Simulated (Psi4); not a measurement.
**COF2 (carbonyl fluoride): a chain of runs**

We compute a structure relaxation (singlet COF2, PBEh-3c/def2-mSVP), then a single-point energy (doublet [COF2]+, UPBEh-3c/def2-mSVP), then a geometry optimisation (doublet [COF2]+, UPBEh-3c/def2-mSVP), then a single-point energy (singlet COF2, PBEh-3c/def2-mSVP) of CF2O. 

Program for the calculation: Psi4 1.11.

**The experiment to reproduce.**

NIST CCCBDB quotes, for the gas: dipole moment 0.95 D.

The runs below are set against these values where they give the same quantity.

## (1) The molecule

COF2 has 4 atoms, charge 0, and is taken as a singlet. As SMILES, `O=C(F)F`. The coordinates come from a GFN2-xTB relaxation. The run starts from this shape.

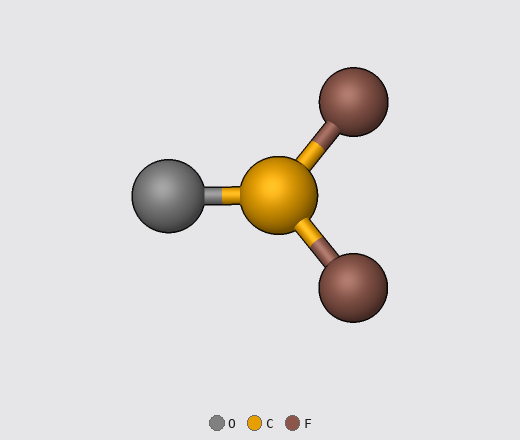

Viewed from a chosen angle; oxygen grey, carbon amber, fluorine brown.

## (2) A geometry optimisation at PBEh-3c/def2-mSVP (density fitting) (run 1)

The input, run.py:

```python
import psi4

psi4.set_memory(1600000000)
psi4.set_num_threads(1)
psi4.core.set_output_file('run.log', False)

geom = psi4.geometry("""
0 1
O     -1.243810    -0.157330     0.153910
C     -0.102510    -0.013170     0.012900
F      0.851050    -0.823360     0.422470
F      0.495270     0.993860    -0.589280
""")

E = psi4.optimize("pbeh-3c", molecule=geom)
print(f'pbeh-3c energy: {E:.10f} Eh')
print(geom.to_string(dtype='xyz', units='Angstrom'))
```

Launch:

```sh
$ python run.py
```

run.log:

```text
[...]
  Running in c1 symmetry.
[...]
  Nuclear repulsion =  120.047493605645485
[...]
  Multiplicity = 1
[...]
  Nalpha       = 16
  Nbeta        = 16
[...]
    Number of basis functions: 60
[...]
   @DF-RKS iter   1:  -312.27997272952558   -2.15842e-01   9.88664e-03 ADIIS/DIIS
[...]
   @DF-RKS iter   8:  -312.40466314875772   -1.08002e-12   5.22017e-09 DIIS
[...]
    Orbital Energies [Eh]
    ---------------------
    Doubly Occupied:
       1A    -25.178299     2A    -25.178288     3A    -19.549510
       4A    -10.717699     5A     -1.475074     6A     -1.397876
       7A     -1.232737     8A     -0.779669     9A     -0.706183
      10A     -0.659509    11A     -0.630876    12A     -0.558935
      13A     -0.549647    14A     -0.537360    15A     -0.463430
      16A     -0.423847
[...]
  @DF-RKS Final Energy:  -312.40466314875772
   => Energetics <=
    Nuclear Repulsion Energy =            120.2928541382149774
    One-Electron Energy =                -671.0552145739736716
    Two-Electron Energy =                 258.6345421445573152
    DFT Exchange-Correlation Energy =     -20.2889875221333362
    Empirical Dispersion Energy =           0.0121426645769216
    VV10 Nonlocal Energy =                  0.0000000000000000
    Total Energy =                       -312.4046631487577201
[...]
 Multipole Moments:
 ------------------------------------------------------------------------------------
     Multipole            Electronic (a.u.)      Nuclear  (a.u.)        Total (a.u.)
 ------------------------------------------------------------------------------------
 L = 1.  Multiply by 2.5417464519 to convert [e a0] to [Debye]
 Dipole X            :          1.5840863           -1.1400639            0.4440224
 Dipole Y            :          0.2002876           -0.1443076            0.0559800
 Dipole Z            :         -0.1968031            0.1413836           -0.0554194
 Magnitude           :                                                    0.4509556
[...]
  -Total Gradient:
     Atom            X                  Y                   Z
    ------   -----------------  -----------------  -----------------
       1        0.000061386445     0.000037673503     0.000040865218
       2        0.000118262973    -0.000060489134    -0.000136461543
       3        0.000023857733     0.000128653554    -0.000023442734
       4        0.000062838173    -0.000070677749     0.000087543681
[...]
    Final optimized geometry and variables:
    Molecular point group: c1
    Full point group: C1
    Geometry (in Angstrom), charge = 0, multiplicity = 1:
    O           -1.308208602573    -0.165501147387     0.162388895704
    C           -0.159058296173    -0.020253969950     0.019520224955
    F            0.778763683338    -0.832977299953     0.431609204107
    F            0.423094402378     0.985107157213    -0.580655373785
[...]
```

On the terminal:

```text
Some dependencies such as QCElemental have not yet finished migration to pydantic v2. If issues are encountered please downgrade pydantic or upgrade QCElemental as appropriate
	Energy has increased in a minimization.
	Energy ratio indicates iffy step.
	Intrafrag trust radius decreased to   0.25.
Optimizer: Optimization complete!
pbeh-3c energy: -312.4046631488 Eh
4
0 1 CF2O
O                    -1.308208602573    -0.165501147387     0.162388895704
C                    -0.159058296173    -0.020253969950     0.019520224955
F                     0.778763683338    -0.832977299953     0.431609204107
F                     0.423094402378     0.985107157213    -0.580655373785
```

Wall time 25 s (1 thread of AMD EPYC 7R43 (Zen 3), shared host); peak memory 0.37 GiB.

Steps, from the record of the run:

```csv
step,energy from the first frame kept (eV),largest force (eV/Å)
0,0.0000,1.3524
1,-0.0070,0.3945
2,0.2338,3.5331
3,0.0671,1.8937
4,-0.0072,0.2096
5,-0.0078,0.0098
```

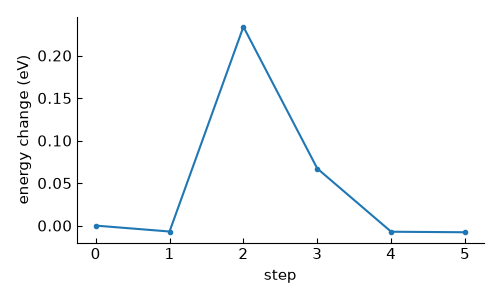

Energy along the run.

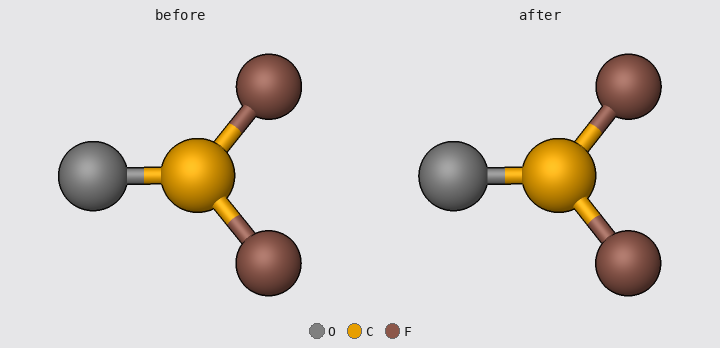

Before and after, at one scale.

After the run. Bond lengths: O1–C2 1.167 Å, C2–F3 1.308 Å, C2–F4 1.308 Å. Angles: O1–C2–F3 126.2°, O1–C2–F4 126.2°, F3–C2–F4 107.7°.

## (3) The doublet cation: a single-point energy at UPBEh-3c/def2-mSVP (density fitting) (run 2)

The input, job.inp:

```
memory 1.6 GB

molecule mol {
  1 2
  O
  C 1 1.167072
  F 2 1.307611 1 126.17534
  F 2 1.307617 1 126.17393 3 -179.94429
}

set reference uks

energy_value, wavefunction = energy('pbeh-3c', return_wfn=True)
print_variables()
```

Launch:

```sh
$ psi4 job.inp job.out -n 1
```

job.out:

```text
[...]
  Running in c1 symmetry.
[...]
  Nuclear repulsion =  120.292836191060815
[...]
  Multiplicity = 2
[...]
  Nalpha       = 16
  Nbeta        = 15
[...]
    Number of basis functions: 60
[...]
   @DF-UKS iter   1:  -311.81756399596685    2.60831e-01   6.63605e-03 DIIS/ADIIS
[...]
   @DF-UKS iter  10:  -311.90798331354648   -1.90957e-08   5.09862e-07 DIIS
[...]
   @S^2 Observed:                7.566133547E-01
[...]
    Orbital Energies [Eh]
    ---------------------
    Alpha Occupied:
       1A    -25.511700     2A    -25.511685     3A    -20.046487
       4A    -11.091099     5A     -1.807759     6A     -1.718456
       7A     -1.693709     8A     -1.101838     9A     -1.061072
      10A     -1.023933    11A     -0.998407    12A     -0.906136
      13A     -0.897576    14A     -0.862187    15A     -0.861957
      16A     -0.839425
    Alpha Virtual:
      17A     -0.332172    18A     -0.176713    19A     -0.062114
      20A      0.069108    21A      0.157574    22A      0.167791
      23A      0.188120    24A      0.283474    25A      0.538427
[...]
  @DF-UKS Final Energy:  -311.90798331354648
   => Energetics <=
    Nuclear Repulsion Energy =            120.2928361910608146
    One-Electron Energy =                -659.6570912960105488
    Two-Electron Energy =                 247.4450663575513545
    DFT Exchange-Correlation Energy =     -20.0009372270417707
    Empirical Dispersion Energy =           0.0121426608936806
    VV10 Nonlocal Energy =                  0.0000000000000000
    Total Energy =                       -311.9079833135464810
[...]
 Multipole Moments:
 ------------------------------------------------------------------------------------
     Multipole            Electronic (a.u.)      Nuclear  (a.u.)        Total (a.u.)
 ------------------------------------------------------------------------------------
 L = 1.  Multiply by 2.5417464519 to convert [e a0] to [Debye]
 Dipole X            :          0.0001963            0.0004121            0.0006085
 Dipole Y            :         -0.0000015           -0.0000094           -0.0000109
 Dipole Z            :          0.5549709           -1.1578256           -0.6028547
 Magnitude           :                                                    0.6028550
[...]
```

Wall time 9.6 s (1 thread of AMD EPYC 7R43 (Zen 3), shared host); peak memory 0.34 GiB.

## (4) The doublet cation: a geometry optimisation at UPBEh-3c/def2-mSVP (density fitting) (run 3)

The input, calc.dat:

```
memory 1600 mb

molecule molecule1 {
  1 2
  O
  C 1 1.167072
  F 2 1.307611 1 126.17534
  F 2 1.307617 1 126.17393 3 -179.94429
  symmetry c1
}

set reference uks

optimize('pbeh-3c')
```

Launch:

```sh
$ psi4 -n 1 calc.dat calc.out
```

calc.out:

```text
[...]
  Running in c1 symmetry.
[...]
  Nuclear repulsion =  120.292836191060815
[...]
  Multiplicity = 2
[...]
  Nalpha       = 16
  Nbeta        = 15
[...]
    Number of basis functions: 60
[...]
   @DF-UKS iter   1:  -311.81756399596685    2.60831e-01   6.63605e-03 DIIS/ADIIS
[...]
   @DF-UKS iter  10:  -311.93315981534465   -2.34195e-11   5.01867e-09 DIIS
[...]
   @S^2 Observed:                7.555256604E-01
[...]
    Orbital Energies [Eh]
    ---------------------
    Alpha Occupied:
       1A    -25.531221     2A    -25.531208     3A    -20.010255
       4A    -11.093309     5A     -1.843533     6A     -1.772061
       7A     -1.622190     8A     -1.116047     9A     -1.065217
      10A     -1.015619    11A     -1.007299    12A     -0.910854
      13A     -0.892347    14A     -0.889941    15A     -0.857799
      16A     -0.834354
    Alpha Virtual:
      17A     -0.334600    18A     -0.156940    19A      0.019569
      20A      0.043712    21A      0.155285    22A      0.179674
      23A      0.198840    24A      0.205666    25A      0.598138
[...]
  @DF-UKS Final Energy:  -311.93315981534465
   => Energetics <=
    Nuclear Repulsion Energy =            121.2656799948792639
    One-Electron Energy =                -661.4622828775059133
    Two-Electron Energy =                 248.2624489642281276
    DFT Exchange-Correlation Energy =     -20.0111948237169024
    Empirical Dispersion Energy =           0.0121889267707776
    VV10 Nonlocal Energy =                  0.0000000000000000
    Total Energy =                       -311.9331598153445952
[...]
 Multipole Moments:
 ------------------------------------------------------------------------------------
     Multipole            Electronic (a.u.)      Nuclear  (a.u.)        Total (a.u.)
 ------------------------------------------------------------------------------------
 L = 1.  Multiply by 2.5417464519 to convert [e a0] to [Debye]
 Dipole X            :         -0.0000005           -0.0000015           -0.0000021
 Dipole Y            :         -0.0000001           -0.0000000           -0.0000001
 Dipole Z            :          0.8403448           -1.0762019           -0.2358570
 Magnitude           :                                                    0.2358570
[...]
  -Total Gradient:
     Atom            X                  Y                   Z
    ------   -----------------  -----------------  -----------------
       1        0.000000178548     0.000000010083    -0.000053681758
       2       -0.000000541956    -0.000000022182    -0.000048502837
       3        0.000000176366    -0.000013838912    -0.000027188139
       4        0.000000187865     0.000013853249    -0.000027193064
[...]
    Final optimized geometry and variables:
    Molecular point group: c1
    Full point group: C1
    Geometry (in Angstrom), charge = 1, multiplicity = 2:
    O
    C             1    1.259829
    F             2    1.242030      1  119.783805
    F             2    1.242030      1  119.783795      3  179.999799
    Psi4 run time: 0:00:57.40
[...]
```

On the terminal:

```text
Optimizer: Optimization complete!
```

Wall time 60 s (1 thread of AMD EPYC 7R43 (Zen 3), shared host); peak memory 0.38 GiB.

Step by step:

```csv
step,energy from the first frame kept (eV),largest force (eV/Å)
0,0.0000,11.9428
1,-0.5915,4.4224
2,-0.6787,0.6275
3,-0.6523,1.2160
4,-0.6399,1.4878
5,-0.6830,0.5196
6,-0.6851,0.0544
7,-0.6851,0.0028
```

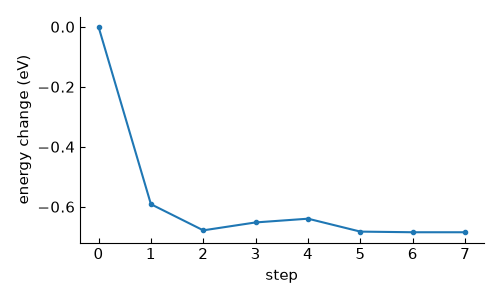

Energy along the run.

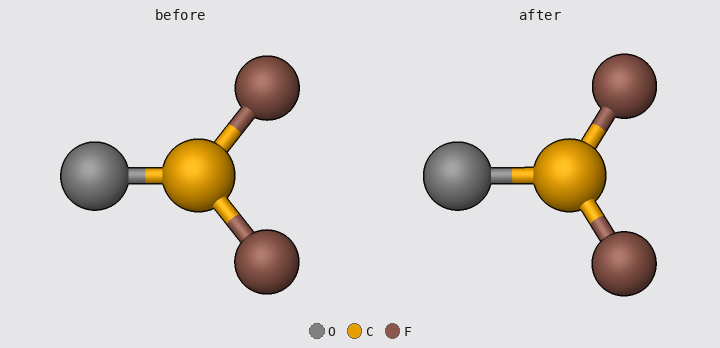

Before and after, at one scale.

After the run. Bond lengths: O1–C2 1.260 Å, C2–F3 1.242 Å, C2–F4 1.242 Å. Angles: O1–C2–F3 119.8°, O1–C2–F4 119.8°, F3–C2–F4 120.4°.

## (5) A single-point energy at PBEh-3c/def2-mSVP (density fitting) (run 4)

The input, cf2o.xyz:

```xyz
4
CF2O
O     -1.222112    -0.154441     0.151958
C      0.018372     0.002350    -0.002266
F      0.807477    -0.848971     0.439553
F      0.444223     1.007234    -0.595140
```

The input, cf2o.py:

```python
import psi4

psi4.set_memory(1600000000)
psi4.set_num_threads(1)
psi4.set_output_file('cf2o.out', False)

with open('cf2o.xyz') as f:
    atoms = ''.join(f.readlines()[2:])
mol = psi4.geometry('0 1\n' + atoms + 'symmetry c1')

e, wfn = psi4.energy("PBEH-3C", return_wfn=True)
print(f'PBEH-3C energy: {e:.10f} Eh')
for k, v in sorted(psi4.core.scalar_variables().items()):
    print(f'{k:45s} {v:18.10f}')
```

Launch:

```sh
$ python cf2o.py
```

cf2o.out:

```text
[...]
  Running in c1 symmetry.
[...]
  Nuclear repulsion =  121.265684890379106
[...]
  Multiplicity = 1
[...]
  Nalpha       = 16
  Nbeta        = 16
[...]
    Number of basis functions: 60
[...]
   @DF-RKS iter   1:  -312.21769542078982   -7.67968e-02   1.07707e-02 DIIS/ADIIS
[...]
   @DF-RKS iter   8:  -312.37788768777443   -3.69491e-08   6.44597e-07 DIIS
[...]
    Orbital Energies [Eh]
    ---------------------
    Doubly Occupied:
       1A    -25.206787     2A    -25.206777     3A    -19.512221
       4A    -10.720659     5A     -1.522995     6A     -1.456404
       7A     -1.151419     8A     -0.806718     9A     -0.742613
      10A     -0.690173    11A     -0.651699    12A     -0.593438
      13A     -0.579805    14A     -0.512477    15A     -0.411807
      16A     -0.376681
[...]
  @DF-RKS Final Energy:  -312.37788768777443
   => Energetics <=
    Nuclear Repulsion Energy =            121.2656848903791058
    One-Electron Energy =                -672.7399545369119096
    Two-Electron Energy =                 259.3733736723921197
    DFT Exchange-Correlation Energy =     -20.2891806411995290
    Empirical Dispersion Energy =           0.0121889275657937
    VV10 Nonlocal Energy =                  0.0000000000000000
    Total Energy =                       -312.3778876877744324
[...]
 Multipole Moments:
 ------------------------------------------------------------------------------------
     Multipole            Electronic (a.u.)      Nuclear  (a.u.)        Total (a.u.)
 ------------------------------------------------------------------------------------
 L = 1.  Multiply by 2.5417464519 to convert [e a0] to [Debye]
 Dipole X            :          1.9676717           -1.0596760            0.9079957
 Dipole Y            :          0.2487023           -0.1339372            0.1147651
 Dipole Z            :         -0.2446328            0.1317468           -0.1128859
 Magnitude           :                                                    0.9221553
[...]
```

The script printed:

```text
PBEH-3C energy: -312.3778876878 Eh
CURRENT ENERGY                                   -312.3778876878
CURRENT REFERENCE ENERGY                         -312.3778876878
DD SOLVATION ENERGY                                 0.0000000000
DFT FUNCTIONAL TOTAL ENERGY                      -312.3900766153
DFT TOTAL ENERGY                                 -312.3778876878
DFT VV10 ENERGY                                     0.0000000000
DFT XC ENERGY                                     -20.2891806412
DISPERSION CORRECTION ENERGY                        0.0121889276
GRID ELECTRONS ALPHA                               16.0000015444
GRID ELECTRONS BETA                                16.0000015444
GRID ELECTRONS TOTAL                               32.0000030888
NUCLEAR REPULSION ENERGY                          121.2656848904
ONE-ELECTRON ENERGY                              -672.7399545369
PBEH3C DISPERSION CORRECTION ENERGY                -0.0007267170
PCM POLARIZATION ENERGY                             0.0000000000
PE ENERGY                                           0.0000000000
SCF ITERATION ENERGY                             -312.3778876878
SCF ITERATIONS                                      8.0000000000
SCF TOTAL ENERGY                                 -312.3778876878
TWO-ELECTRON ENERGY                               259.3733736724
XC GRID RADIAL POINTS                              75.0000000000
XC GRID SPHERICAL POINTS                          302.0000000000
XC GRID TOTAL POINTS                            86410.0000000000
```

Wall time 6.6 s (1 thread of AMD EPYC 7R43 (Zen 3), shared host); peak memory 0.34 GiB.

## (6) Summary of results

| quantity | value |
| --- | --- |
| run 1, PBEh-3c/def2-mSVP: total energy at the end | -312.40466 Eh |
| run 1, PBEh-3c/def2-mSVP: dipole moment | 1.15 D |
| run 1, PBEh-3c/def2-mSVP: HOMO energy | -11.53 eV |
| run 1, PBEh-3c/def2-mSVP: LUMO energy | 0.67 eV |
| run 1, PBEh-3c/def2-mSVP: HOMO–LUMO gap | 12.20 eV |
| doublet cation, run 2: total energy | -311.90798 Eh |
| doublet cation, run 2: HOMO energy (highest over α and β) | -22.83 eV |
| doublet cation, run 2: LUMO energy (lowest over α and β) | -15.46 eV |
| doublet cation, run 2: ⟨S²⟩ | 0.757 |
| doublet cation, run 3: total energy at the end | -311.93316 Eh |
| doublet cation, run 3: HOMO energy (highest over α and β) | -21.84 eV |
| doublet cation, run 3: LUMO energy (lowest over α and β) | -13.93 eV |
| doublet cation, run 3: ⟨S²⟩ | 0.756 |
| run 4, PBEh-3c/def2-mSVP: total energy | -312.37789 Eh |
| run 4, PBEh-3c/def2-mSVP: dipole moment | 2.34 D |
| run 4, PBEh-3c/def2-mSVP: HOMO energy | -10.25 eV |
| run 4, PBEh-3c/def2-mSVP: LUMO energy | 0.46 eV |
| run 4, PBEh-3c/def2-mSVP: HOMO–LUMO gap | 10.71 eV |
| adiabatic ionisation energy (to the doublet cation, no zero-point term) | 12.830 eV |

In words: The adiabatic ionisation energy (to the doublet cation, no zero-point term) is 12.83 eV (1238 kJ/mol). The optimisation (run 1, PBEh-3c/def2-mSVP) took 6 steps and changed the energy by -0.008 eV. At PBEh-3c/def2-mSVP: The measured dipole moment is 0.95 D (NIST CCCBDB); the computed value is 0.20 D (21 %) too high. The optimisation (doublet cation, run 3) took 8 steps and changed the energy by -0.685 eV.
